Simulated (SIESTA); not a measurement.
**Dy: 7 runs along one coordinate**

System: Dy (Im-3m, 1 atom in the cell).
Method: Kohn-Sham DFT of a periodic cell, PBE, PseudoDojo 3+ lanthanides (4f in the core), converted to PSML, spin-polarised (SIESTA 5.4.2).

The 7 runs differ only in the geometry, by an even scaling of the cell at fixed fractional positions. The structure derives from a Materials Project entry.

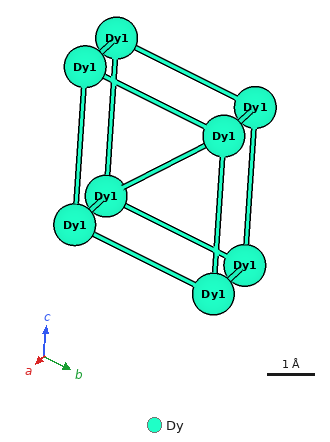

Figure 1. The structure of run 4 (ball-and-stick view of the cell of the calculation, seen slightly off an axis; atoms are numbered from 1 in the order of the input).

### Input of run 4
```
SystemName                      Dy
SystemLabel                     Dy
NumberOfSpecies                 1
NumberOfAtoms                   1
%block ChemicalSpeciesLabel
  1  66 Dy
%endblock ChemicalSpeciesLabel

UseStructFile                   true

%block kgrid.MonkhorstPack
    9   0   0  0.0
    0   9   0  0.0
    0   0   9  0.0
%endblock kgrid.MonkhorstPack
XC.Functional                   GGA
XC.Authors                      PBE
PAO.BasisSize                   DZP
PAO.EnergyShift                 0.003 Ry
Mesh.Cutoff                     800 Ry
Spin                            polarized
%block DM.InitSpin
    1   5.000
%endblock DM.InitSpin
OccupationFunction              FD
ElectronicTemperature           0.05 eV
MaxSCFIterations                200
SCF.MustConverge                false
SCF.Mixer.Method                Pulay
SCF.Mixer.Weight                0.1
SCF.Mixer.History               10
SCF.DM.Tolerance                5.0e-05
SCF.H.Tolerance                 1.0e-03 eV
WriteForces                     true
Charge.Mulliken                 end
%block SyntheticAtoms
  1
  6 6 5 5
  2.0 0.0 1.0 0.0
%endblock SyntheticAtoms
%block PAO.Basis
  Dy 5
  n=5 0 2
    3.590 0.000
  n=6 0 2
    8.808 0.000
  n=5 1 2
    4.325 0.000
  n=6 1 1
    8.808
  n=5 2 2
    8.616 0.000
%endblock PAO.Basis
```

### File Dy.STRUCT_IN of run 4
```
  -2.0003821482     2.0003821482     2.0003821482
   2.0003821482    -2.0003821482     2.0003821482
   2.0003821482     2.0003821482    -2.0003821482
1
1  66    0.0000000000     0.0000000000     0.0000000000
```

Command:
```bash
siesta Dy.fdf > Dy.out 2>&1
```

Run 3 differs from it as follows:
```diff
-  -2.0003821482     2.0003821482     2.0003821482
-   2.0003821482    -2.0003821482     2.0003821482
-   2.0003821482     2.0003821482    -2.0003821482
+  -1.9869563601     1.9869563601     1.9869563601
+   1.9869563601    -1.9869563601     1.9869563601
+   1.9869563601     1.9869563601    -1.9869563601
```

### Results, with one run withheld

```csv
run,volume per atom (Å³),"free energy per atom, from the lowest run given (meV)",pressure (GPa)
1,30.097,7.58,2.10
2,30.738,1.31,1.06
3,31.378,?,?
4,32.018,0.00,−0.65
5,32.659,4.10,−1.38
6,33.299,10.89,−1.98
7,33.939,19.97,−2.54
```

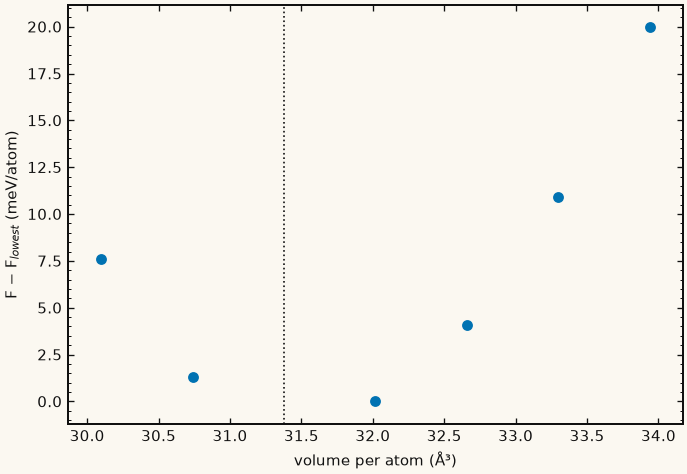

Figure 2. Free energy per atom of the runs given; the dotted line marks run 3.

Fit the runs given and predict run 3.

A cubic polynomial in V^(−2/3) (the Birch–Murnaghan form), fitted to the 6 runs given, misses them by at most 0.02 meV per atom. With x = V^(−2/3) − 0.09905 Å⁻², it reads F = 0.27069 − 2225.8 x + 8.8811e+05 x² + 5.6885e+06 x³ (meV per atom). At run 3 it gives −1.06 meV per atom, and the run itself gives −1.02. The slope of the fit gives a pressure −dF/dV of 0.14 GPa there, and the run prints 0.15 GPa. The fit has its minimum at 31.486 Å³ per atom, where V d²F/dV² gives 41.4 GPa: the bulk modulus at this level, since symmetry fixes the shape and the positions.

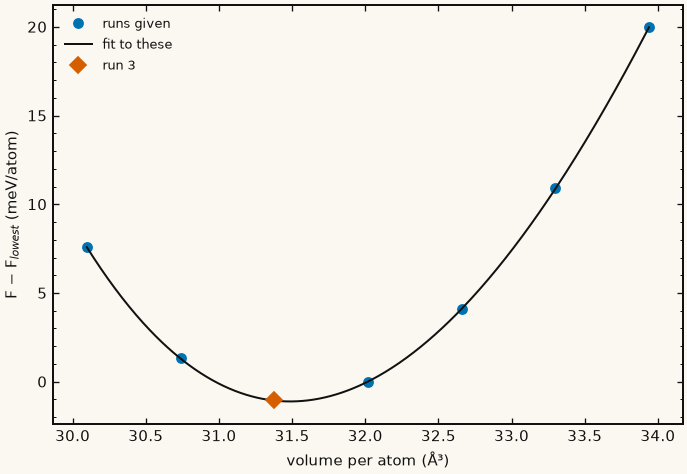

Figure 3. The fit and the withheld run.

### Some lines of the output (run 3)
```
[...]
outcell: Cell volume (Ang**3)        :     31.3780
stepf: Fermi-Dirac step function
siesta: Etot    =     -1180.637200
siesta: FreeEng =     -1180.648231
        iscf     Eharris(eV)        E_KS(eV)     FreeEng(eV)     dDmax    Ef(eV) dHmax(eV)
siesta: E_KS(eV) =            -1180.7749
siesta: E_KS - E_eggbox =     -1180.7749
siesta: Etot    =     -1180.774932
siesta: FreeEng =     -1180.795925
siesta:         Fermi =      -4.099776
siesta: Cell volume =         31.377980 Ang**3
    Orbital volume contribution        =           2.012951 eV
```

Notes: Points of doubt noted for this run: mulliken charges of long orbitals; trivalent lanthanide file without f moment. With a small basis of atomic orbitals these values can differ much from converged plane-wave results.

Timing: 7 timed runs behind this (PBE single point) took 3 to 4.5 min of wall time each (median 3.6 min), on one thread of Arm Neoverse V1. Launch command of the longest: `siesta < Dy.fdf > Dy.out 2>&1`. The hosts were shared with other jobs, which can slow a run.
